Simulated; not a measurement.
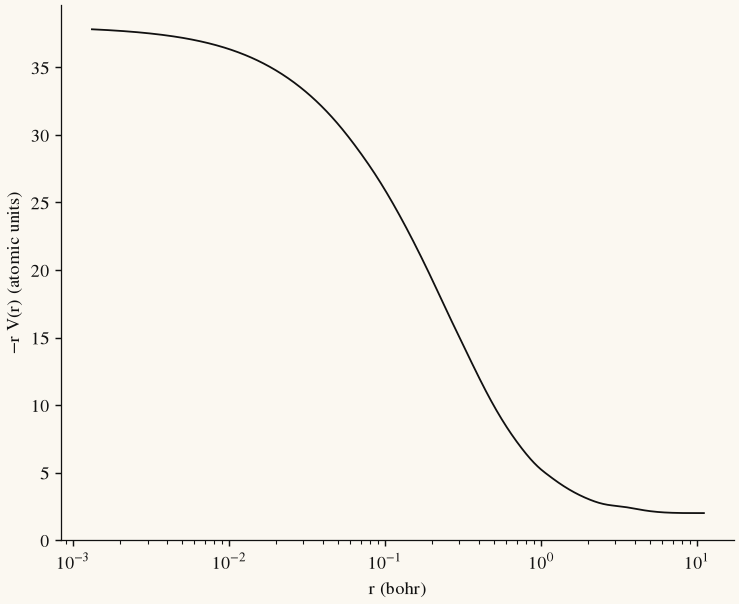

The plot shows the screened charge −r V(r) of the Kohn-Sham potential for an atom or ion. Theory: scalar-relativistic Kohn-Sham, PBE, spin-polarised, spherical densities, finite nucleus (computed with the in-house radial solver).

Q: Estimate the nuclear charge and the net charge, and name the species.

Answer: The curve was computed for Sr²⁺ (Z = 38) in [Kr]. Close to the nucleus it reaches 37.8, near the nuclear charge 38; inside the finite nucleus, left of the plot, it would fall to zero. It falls through 20, midway between the nuclear and the ionic charge, at r = 0.19 bohr, and stands at 2.00 at the end of the plot (r = 11 bohr); the net charge is +2. The exact potential would level off one unit above the net charge. The configuration can't be read off this curve.

Time and hardware: the run behind this took 0.25 s of wall time on one thread of Arm Neoverse N1. The host was shared with other jobs, which can slow a run.
